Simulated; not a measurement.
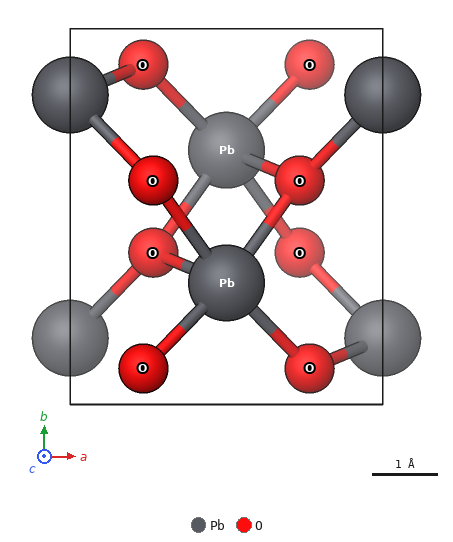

Figure 1. The structure as given in the input (ball-and-stick view of the cell of the calculation, along the c axis).

# Run report: PbO2, geometry relaxation (part 1 of 2)

- system: PbO2 (12 atoms in the cell)
- method: DFT, r2SCAN, plane-wave PAW, default files, scalar-relativistic, no spin polarisation

Its volume is 0.95 times that of the source entry. It belongs to a series of runs on one base structure; here: volume scaled by 0.95, ions relaxed.

The input
```yaml
crystal:
  lattice:
    - [4.8631363411, 0.0, 0.0]
    - [0.0, 5.8501161039, 0.0]
    - [0.0, 0.0, 5.403812506]
  atoms:
    - { symbol: Pb, position: [0.0, 0.1765641652, 0.25] }
    - { symbol: Pb, position: [0.5, 0.3234358348, 0.75] }
    - { symbol: Pb, position: [0.0, 0.8234358348, 0.75] }
    - { symbol: Pb, position: [0.5, 0.6765641652, 0.25] }
    - { symbol: O, position: [0.2658797494, 0.4041028384, 0.4273675399] }
    - { symbol: O, position: [0.2341202506, 0.0958971616, 0.9273675399] }
    - { symbol: O, position: [0.7658797494, 0.0958971616, 0.5726324601] }
    - { symbol: O, position: [0.7341202506, 0.4041028384, 0.0726324601] }
    - { symbol: O, position: [0.7341202506, 0.5958971616, 0.5726324601] }
    - { symbol: O, position: [0.7658797494, 0.9041028384, 0.0726324601] }
    - { symbol: O, position: [0.2341202506, 0.9041028384, 0.4273675399] }
    - { symbol: O, position: [0.2658797494, 0.5958971616, 0.9273675399] }
kpoints:
  mp_grid: { grid: [7, 6, 6] }
scf:
  occupations: { method: fermi_dirac, width: 0.05 }
hamiltonian:
  xc: r2scan
  pseudopotentials: { kind: paw }
output:
  forces: true
  stress: true
  populations: true
  efg: { quadrupole_moments_barn: { O: -0.02558 }, contact_densities: true }
relax:
  f_tol: 0.02
  max_steps: 60
```

Command:
```bash
dft run input.yaml --threads 4 --pin off --max-ram 8192MiB --backend cpu --events-out ev --progress --plain --runs-dir out
```

Output
```
Warning: output.stress: scf.convergence.dr2_threshold = 1e-7 eV (the SCF's general default) is looser than the 1.2e-9 eV advised for a printed stress (1e-10 eV for each atom of the cell: 12). What an SCF threshold leaves in a stress goes as its square root, and in the free energy as the threshold itself, and one threshold admits the most on a small cell: of the crystals measured, under no hybrid functional and no lock of the moments, on runs that ended without the residual-converged pass, on stresses that held no estimate of that error, the worst erred by over 100 MPa in a component at 1e-7 eV an atom and by under 5 at 1e-10. Every solve of this run answers to scf.convergence.dr2_threshold, and the tensor of one is reported: a single SCF on the reported geometry and on this run's grids (its basis.xc_grid and basis.ecutrho_ratio typed), with scf.convergence.dr2_threshold at 1.2e-9 eV or tighter, prints it and tightens no other solve. Else set scf.convergence.dr2_threshold to 1.2e-9 eV or tighter. The threshold is an SCF's pass mark: one that does not reach it within its budget of iterations ends unconverged, or closes short of it on a stop that the run arms, and scf.convergence.dr2_threshold's page says what that costs each kind of run
Pb: output.efg is read without spin–orbit coupling, which moves field gradients at and beside such atoms by some per cent and up to a factor of two; PAW files take it under magnetization.noncollinear and magnetization.spin_orbit
Engine: dft, aarch64-unknown-linux-gnu
Pseudopotentials: kind: paw
Pseudopotential: Pb, paw, valence charge 14, recommended cutoff 500 eV (meta_gga), Pb.paw
Pseudopotential: O, paw, valence charge 6, recommended cutoff 500 eV (meta_gga), O.paw
Functional definition: r2SCAN
  parameter k0 = 0.174
  parameter k1 = 0.065
  parameter a1 = 4.9479
  exchange = r2scan_x(k0 = k0, k1 = k1, a1 = a1)
  correlation = r2scan_c
Crystal: 12 atoms, lattice volume = 153.738 Å³
Basis set: ecut = 500 eV, 3899 PW (Γ), exchange–correlation on 144×180×160 points (64 copies of the dense FFT grid, shifted against one another)
Bands: 64, of which v1, the nominal top of the filled ones, is band 52 counted from 1 (51 counted from 0)
Symmetry: 8 space group operations
Space group: Pbcn (ITA 60), of the structure as read, at distance tolerance 5.4e-5 Å
k-points: 64 of 252
Non-local potential: Pb, projectors of the file, l = 0: 2, l = 1: 2, l = 2: 2, l = 3: 2
Non-local potential: O, projectors of the file, l = 0: 2, l = 1: 2, l = 2: 1
PAW form: soft (Blöchl's): semilocal exchange-correlation on the pseudo side does not see the compensation charge
PAW frozen core: Pb, regenerated for the run's functional (the file was generated under x = pbe(κ = 0.804, μ = 0.2195149727645171), c = pbe(β = 0.06672455060314922))
PAW frozen core: O, regenerated for the run's functional (the file was generated under x = pbe(κ = 0.804, μ = 0.2195149727645171), c = pbe(β = 0.06672455060314922))
PAW one-centre angular grid: Pb, 590 points (default); XC on 160 Gauss nodes
PAW one-centre angular grid: O, 302 points (default); XC on 160 Gauss nodes
Initial density: superposition of atomic densities (neutral atoms: chi_scale 0, normalization atom), corrected by the library's trained network
Initial wavefunctions: pseudopotential atomic-orbital guess
Functional: x = r2scan, c = r2scan; τ floored in thin density (d = 2e-4 eV/Å³)
SCF iter   1: F=—  HF=-52222.271314 eV  |F-HF|=—  |Δ(HF+E_count)|=         —  Δρ=1.13e-2  dr2=1.09e-1  dr2_τ=4.50e-1  ethr=1.77e-3  ⟨swp⟩=7.7  Hψ=20485  notcnv=0  defer=106
preconditioner: auto → Resta (q_TF=auto, 2.556 Å⁻¹)  ε∞=3.9  [insulator: Δε(μ)=0.692 eV  Ē_g=17.916 eV  σ=0.050 eV  W_gap=0.91  n_scr=38 (ndim 8)  ℏωp=30.5 eV  f_vac=0.033  D(μ)=0.16/eV (n_scr^D=0)  ε∞_Penn≈3.9]
SCF iter   2: F=—  HF=-52222.452295 eV  |F-HF|=—  |Δ(HF+E_count)|=   1.81e-1  Δρ=6.58e-3  dr2=3.72e-2  dr2_τ=1.36e-3  ethr=1.05e-4  ⟨swp⟩=2.5  Hψ=8348  notcnv=0  defer=495
SCF iter   3: F=—  HF=-52222.447503 eV  |F-HF|=—  |Δ(HF+E_count)|=   4.79e-3  Δρ=1.43e-3  dr2=2.15e-3  dr2_τ=2.51e-4  ethr=3.58e-5  ⟨swp⟩=2.9  Hψ=7878  notcnv=0  defer=495
SCF iter   4: F=—  HF=-52222.447477 eV  |F-HF|=—  |Δ(HF+E_count)|=   2.66e-5  Δρ=5.68e-4  dr2=4.27e-4  dr2_τ=9.08e-5  ethr=2.06e-6  ⟨swp⟩=2.8  Hψ=7293  notcnv=0  defer=495
SCF iter   5: F=—  HF=-52222.447441 eV  |F-HF|=—  |Δ(HF+E_count)|=   3.58e-5  Δρ=2.47e-4  dr2=1.04e-4  dr2_τ=1.80e-6  ethr=4.11e-7  ⟨swp⟩=2.3  Hψ=5608  notcnv=0  defer=495
SCF iter   6: F=—  HF=-52222.447428 eV  |F-HF|=—  |Δ(HF+E_count)|=   1.30e-5  Δρ=1.07e-4  dr2=1.85e-5  dr2_τ=4.27e-7  ethr=1.00e-7  ⟨swp⟩=2.5  Hψ=5890  notcnv=0  defer=495
SCF iter   7: F=-52222.447423 eV  HF=-52222.447424 eV  |F-HF|=1.01e-7  |Δ(HF+E_count)|=   4.45e-6  Δρ=1.01e-5  dr2=1.80e-7  dr2_τ=6.20e-9  ethr=9.62e-9  ⟨swp⟩=6.0  Hψ=16493  notcnv=0
SCF 1 converged in 7 iterations: F = -52222.447423 eV  dr2 = 1.80e-7
  greatest PAW one-centre occupation: 0.987 electrons in one spin orbital (limit 2), on the Pb atom at site 2 (counted from 0), in its partial waves of l = 2
relax step   1: F+E_penalty+E_count = -52222.44742347 eV  Δ(F+E_penalty+E_count) = +0.000e0 eV  max|allowed force component| = 1.474e-1 eV/Å  Δτ_max = 0.0000 Å  (7 SCF iters, dr2 threshold 1.00e-5 eV, accepted)
Initial density: handed on by an earlier stage of this run
Initial wavefunctions: those handed on with the density
iter 1 solved again at ethr=3.23e-5 eV; its pass at ethr=3.10e-3 eV (dr2=3.36e-2 eV) is discarded
SCF iter   1: F=—  HF=-52222.447201 eV  |F-HF|=—  |Δ(HF+E_count)|=         —  Δρ=8.20e-3  dr2=3.43e-2  dr2_τ=5.24e-1  ethr=3.23e-5  ⟨swp⟩=2.6  Hψ=14134  notcnv=0  defer=495
preconditioner: auto → Resta (q_TF=auto, 2.556 Å⁻¹)  ε∞=4.0  [insulator: Δε(μ)=0.658 eV  Ē_g=17.778 eV  σ=0.050 eV  W_gap=0.94  n_scr=38 (ndim 8)  ℏωp=30.5 eV  f_vac=0.031  D(μ)=0.16/eV (n_scr^D=0)  ε∞_Penn≈4.0]
SCF iter   2: F=—  HF=-52222.482748 eV  |F-HF|=—  |Δ(HF+E_count)|=   3.55e-2  Δρ=3.96e-3  dr2=8.12e-3  dr2_τ=7.36e-4  ethr=3.23e-5  ⟨swp⟩=2.6  Hψ=7285  notcnv=0  defer=495
SCF iter   3: F=—  HF=-52222.483480 eV  |F-HF|=—  |Δ(HF+E_count)|=   7.32e-4  Δρ=8.99e-4  dr2=6.78e-4  dr2_τ=9.81e-5  ethr=7.81e-6  ⟨swp⟩=2.9  Hψ=6979  notcnv=0  defer=495
SCF iter   4: F=—  HF=-52222.483731 eV  |F-HF|=—  |Δ(HF+E_count)|=   2.51e-4  Δρ=1.75e-4  dr2=4.09e-5  dr2_τ=3.01e-6  ethr=6.52e-7  ⟨swp⟩=3.0  Hψ=7347  notcnv=0  defer=495
SCF iter   5: F=—  HF=-52222.483754 eV  |F-HF|=—  |Δ(HF+E_count)|=   2.26e-5  Δρ=5.83e-5  dr2=3.79e-6  dr2_τ=4.94e-7  ethr=3.93e-8  ⟨swp⟩=2.2  Hψ=7095  notcnv=0  defer=495
SCF iter   6: F=-52222.483753 eV  HF=-52222.483754 eV  |F-HF|=5.11e-7  |Δ(HF+E_count)|=   1.98e-7  Δρ=2.74e-5  dr2=9.17e-7  dr2_τ=1.15e-7  ethr=1.31e-9  ⟨swp⟩=6.5  Hψ=17096  notcnv=0
SCF 2 converged in 6 iterations: F = -52222.483753 eV  dr2 = 9.17e-7
  greatest PAW one-centre occupation: 0.987 electrons in one spin orbital (limit 2), on the Pb atom at site 3 (counted from 0), in its partial waves of l = 2
relax step   2: F+E_penalty+E_count = -52222.48375350 eV  Δ(F+E_penalty+E_count) = -3.633e-2 eV  max|allowed force component| = 8.610e-2 eV/Å  Δτ_max = 0.0383 Å  (6 SCF iters, dr2 threshold 1.36e-6 eV, accepted)
SCF iter   1: F=—  HF=-52222.464040 eV  |F-HF|=—  |Δ(HF+E_count)|=         —  Δρ=5.50e-3  dr2=2.00e-2  dr2_τ=1.89e-1  ethr=1.30e-4  ⟨swp⟩=5.4  Hψ=11582  notcnv=0  defer=495
preconditioner: auto → Resta (q_TF=auto, 2.556 Å⁻¹)  ε∞=4.0  [insulator: Δε(μ)=0.657 eV  Ē_g=17.735 eV  σ=0.050 eV  W_gap=0.94  n_scr=38 (ndim 8)  ℏωp=30.5 eV  f_vac=0.031  D(μ)=0.16/eV (n_scr^D=0)  ε∞_Penn≈4.0]
SCF iter   2: F=—  HF=-52222.488926 eV  |F-HF|=—  |Δ(HF+E_count)|=   2.49e-2  Δρ=2.49e-3  dr2=3.63e-3  dr2_τ=3.15e-4  ethr=1.93e-5  ⟨swp⟩=2.0  Hψ=8312  notcnv=0  defer=495
SCF iter   3: F=—  HF=-52222.489197 eV  |F-HF|=—  |Δ(HF+E_count)|=   2.71e-4  Δρ=7.41e-4  dr2=4.40e-4  dr2_τ=5.81e-5  ethr=3.49e-6  ⟨swp⟩=2.0  Hψ=6190  notcnv=0  defer=495
SCF iter   4: F=—  HF=-52222.489385 eV  |F-HF|=—  |Δ(HF+E_count)|=   1.88e-4  Δρ=1.96e-4  dr2=5.42e-5  dr2_τ=6.33e-6  ethr=4.23e-7  ⟨swp⟩=2.2  Hψ=6928  notcnv=0  defer=495
SCF iter   5: F=—  HF=-52222.489383 eV  |F-HF|=—  |Δ(HF+E_count)|=   1.93e-6  Δρ=6.69e-5  dr2=6.49e-6  dr2_τ=7.65e-7  ethr=5.21e-8  ⟨swp⟩=2.9  Hψ=8376  notcnv=0  defer=495
SCF iter   6: F=-52222.489384 eV  HF=-52222.489383 eV  |F-HF|=1.73e-7  |Δ(HF+E_count)|=   2.81e-8  Δρ=1.67e-5  dr2=2.79e-7  dr2_τ=2.88e-8  ethr=4.46e-10  ⟨swp⟩=5.2  Hψ=20576  notcnv=0
SCF 3 converged in 6 iterations: F = -52222.489384 eV  dr2 = 2.79e-7
relax step   3: F+E_penalty+E_count = -52222.48938359 eV  Δ(F+E_penalty+E_count) = -5.630e-3 eV  max|allowed force component| = 3.430e-2 eV/Å  Δτ_max = 0.0212 Å  (6 SCF iters, dr2 threshold 4.63e-7 eV, accepted)
SCF iter   1: F=—  HF=-52222.488980 eV  |F-HF|=—  |Δ(HF+E_count)|=         —  Δρ=8.89e-4  dr2=4.17e-4  dr2_τ=1.10e-2  ethr=9.86e-6  ⟨swp⟩=3.5  Hψ=9945  notcnv=0  defer=495
preconditioner: auto → Resta (q_TF=auto, 2.556 Å⁻¹)  ε∞=4.0  [insulator: Δε(μ)=0.655 eV  Ē_g=17.738 eV  σ=0.050 eV  W_gap=0.92  n_scr=38 (ndim 8)  ℏωp=30.5 eV  f_vac=0.031  D(μ)=0.16/eV (n_scr^D=0)  ε∞_Penn≈4.0]
SCF iter   2: F=—  HF=-52222.489624 eV  |F-HF|=—  |Δ(HF+E_count)|=   6.44e-4  Δρ=4.79e-4  dr2=1.66e-4  dr2_τ=1.18e-5  ethr=4.01e-7  ⟨swp⟩=2.2  Hψ=8125  notcnv=0  defer=495
SCF iter   3: F=—  HF=-52222.489607 eV  |F-HF|=—  |Δ(HF+E_count)|=   1.75e-5  Δρ=1.28e-4  dr2=1.02e-5  dr2_τ=4.05e-6  ethr=1.60e-7  ⟨swp⟩=3.0  Hψ=8099  notcnv=0  defer=495
SCF iter   4: F=—  HF=-52222.489612 eV  |F-HF|=—  |Δ(HF+E_count)|=   5.54e-6  Δρ=6.49e-5  dr2=2.56e-6  dr2_τ=3.47e-7  ethr=9.84e-9  ⟨swp⟩=2.1  Hψ=5133  notcnv=0  defer=495
SCF iter   5: F=—  HF=-52222.489614 eV  |F-HF|=—  |Δ(HF+E_count)|=   1.65e-6  Δρ=1.47e-5  dr2=2.21e-7  dr2_τ=4.30e-8  ethr=2.46e-9  ⟨swp⟩=2.7  Hψ=7401  notcnv=0  defer=495
SCF iter   6: F=-52222.489614 eV  HF=-52222.489614 eV  |F-HF|=5.23e-9  |Δ(HF+E_count)|=   3.08e-8  Δρ=7.34e-6  dr2=3.27e-8  dr2_τ=4.60e-9  ethr=9.62e-11  ⟨swp⟩=6.4  Hψ=17192  notcnv=0
SCF 4 converged in 6 iterations: F = -52222.489614 eV  dr2 = 3.27e-8
relax step   4: F+E_penalty+E_count = -52222.48961372 eV  Δ(F+E_penalty+E_count) = -2.301e-4 eV  max|allowed force component| = 3.539e-2 eV/Å  Δτ_max = 0.0057 Å  (6 SCF iters, accepted)
SCF iter   1: F=—  HF=-52222.489758 eV  |F-HF|=—  |Δ(HF+E_count)|=         —  Δρ=4.64e-4  dr2=9.03e-5  dr2_τ=2.38e-3  ethr=8.57e-7  ⟨swp⟩=3.4  Hψ=10015  notcnv=0  defer=495
preconditioner: auto → Resta (q_TF=auto, 2.556 Å⁻¹)  ε∞=4.0  [insulator: Δε(μ)=0.656 eV  Ē_g=17.741 eV  σ=0.050 eV  W_gap=0.92  n_scr=38 (ndim 8)  ℏωp=30.5 eV  f_vac=0.032  D(μ)=0.16/eV (n_scr^D=0)  ε∞_Penn≈4.0]
SCF iter   2: F=—  HF=-52222.489951 eV  |F-HF|=—  |Δ(HF+E_count)|=   1.93e-4  Δρ=2.42e-4  dr2=3.29e-5  dr2_τ=2.54e-6  ethr=8.69e-8  ⟨swp⟩=2.3  Hψ=8111  notcnv=0  defer=495
SCF iter   3: F=—  HF=-52222.489950 eV  |F-HF|=—  |Δ(HF+E_count)|=   1.23e-6  Δρ=5.03e-5  dr2=1.77e-6  dr2_τ=7.29e-7  ethr=3.17e-8  ⟨swp⟩=2.0  Hψ=5135  notcnv=0  defer=495
SCF iter   4: F=—  HF=-52222.489951 eV  |F-HF|=—  |Δ(HF+E_count)|=   9.72e-7  Δρ=2.24e-5  dr2=3.50e-7  dr2_τ=4.21e-8  ethr=1.70e-9  ⟨swp⟩=3.6  Hψ=8462  notcnv=0  defer=495
SCF iter   5: F=-52222.489951 eV  HF=-52222.489951 eV  |F-HF|=3.92e-8  |Δ(HF+E_count)|=   2.57e-7  Δρ=9.18e-6  dr2=9.02e-8  dr2_τ=1.44e-8  ethr=9.62e-11  ⟨swp⟩=6.0  Hψ=17085  notcnv=0
SCF 5 converged in 5 iterations: F = -52222.489951 eV  dr2 = 9.02e-8
relax step   5: F+E_penalty+E_count = -52222.48995103 eV  Δ(F+E_penalty+E_count) = -3.373e-4 eV  max|allowed force component| = 5.631e-4 eV/Å  Δτ_max = 0.0027 Å  (5 SCF iters, accepted)
NSCF: frozen V_eff on 64 k-points
the band table was solved once a step of the walk had ended and its energy, with any forces and stress, was formed, with the checks that follow a solve (21238 applications of the Hamiltonian). They found nothing against the state; the energy, forces and stress were not computed again (output.eigenvalues in the input reference)
iter 1 solved again at ethr=8.67e-11 eV; its pass at ethr=3.10e-3 eV (dr2=9.02e-8 eV) is discarded
SCF iter   1: F=—  HF=-52222.489951 eV  |F-HF|=—  |Δ(HF+E_count)|=         —  Δρ=9.18e-6  dr2=9.02e-8  dr2_τ=1.44e-8  ethr=8.67e-11  ⟨swp⟩=1.0  Hψ=11520  notcnv=0
preconditioner: auto → Resta (q_TF=auto, 2.556 Å⁻¹)  ε∞=4.0  [insulator: Δε(μ)=0.657 eV  Ē_g=17.735 eV  σ=0.050 eV  W_gap=0.92  n_scr=38 (ndim 8)  ℏωp=30.5 eV  f_vac=0.032  D(μ)=0.16/eV (n_scr^D=0)  ε∞_Penn≈4.0]
SCF iter   2: F=-52222.489951 eV  HF=-52222.489951 eV  |F-HF|=7.44e-9  |Δ(HF+E_count)|=   7.63e-9  Δρ=3.01e-6  dr2=1.15e-8  dr2_τ=2.49e-9  ethr=8.67e-11  ⟨swp⟩=5.9  Hψ=14574  notcnv=0
SCF 6 converged in 2 iterations: F = -52222.489951 eV  dr2 = 1.15e-8
```

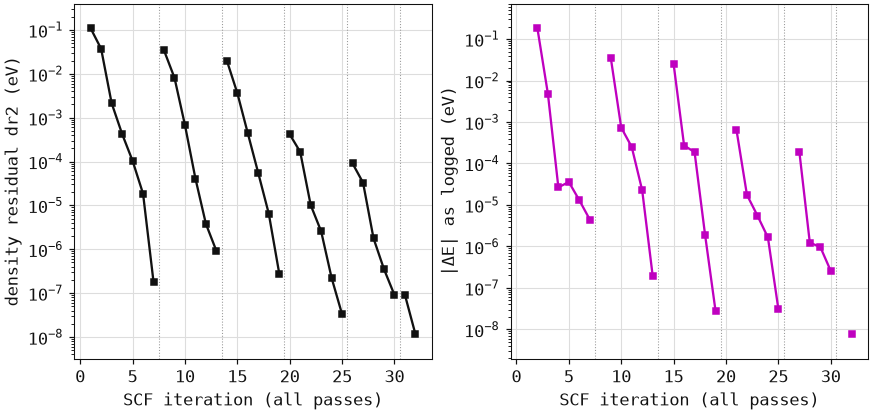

Figure 2. Convergence of the self-consistent field: density residual dr2 and size of the energy change against the SCF iteration. Dotted lines part the SCF passes that the log prints in full.

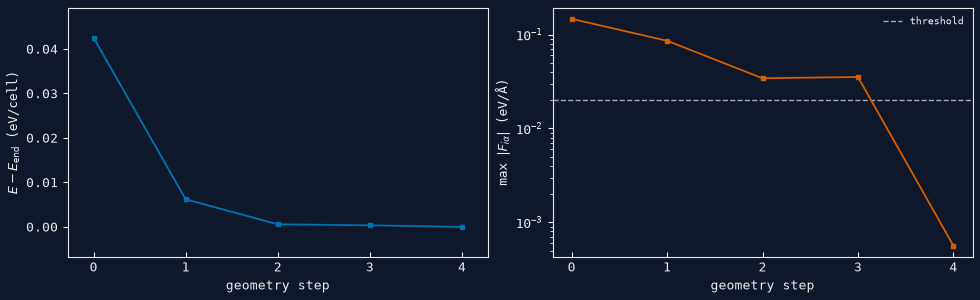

Figure 3. Progress of the relaxation, step by step (the first geometry is step 0 here and step 1 in the log).

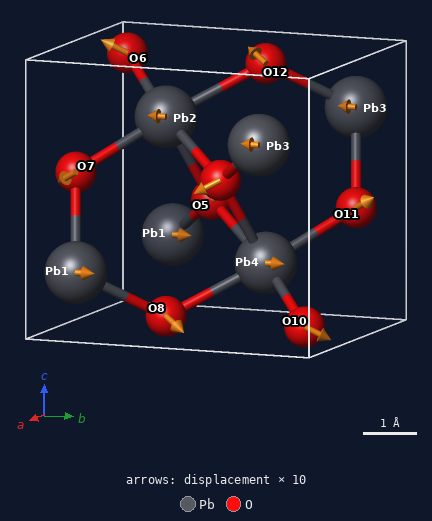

Figure 4. The starting structure with the displacements as orange arrows, magnified 10 times (ball-and-stick view of the cell of the calculation, seen slightly off an axis). Over 4 geometry steps the energy falls by 42.5 meV per cell of the calculation. The largest force component goes from 0.15 to 0.00056 eV/Å. The largest moves, 0.058 Å, are those of 8 atoms (O5, O6, O7, O8 and others). Largest moves by element: O 0.058 Å, Pb 0.038 Å. The cell stays as it was. Among the contacts that change: Pb1–O10 2.181 → 2.198 Å, Pb1–O6 2.135 → 2.146 Å. Among the angles that change: O10–Pb3–O11 154.5° → 149.9°. The space group stays Pbcn (No. 60). (Atoms are counted from 1 in the order of the input.)

```
NSCF: frozen V_eff on 64 k-points
the band table was solved once a step of the walk had ended and its energy, with any forces and stress, was formed, with the checks that follow a solve (16629 applications of the Hamiltonian). They found nothing against the state; the energy, forces and stress were not computed again (output.eigenvalues in the input reference)
SCF converged after 2 iterations
Free energy (F): -52222.489951 eV
Harris-Foulkes:  -52222.489951 eV  (|F-HF|=7.44e-9)
Internal energy: -52222.487309 eV  (E = F + TS)
E sigma→0 (E₀):  -52222.488630 eV
Entropy (-TS):   -0.002642 eV (-0.220 meV/atom)
Fermi energy:    9.111494 eV
```

The run behind this (12 atoms in its input) needed 1.8 min of wall time on 4 threads (processor not recorded). The program was a development build.
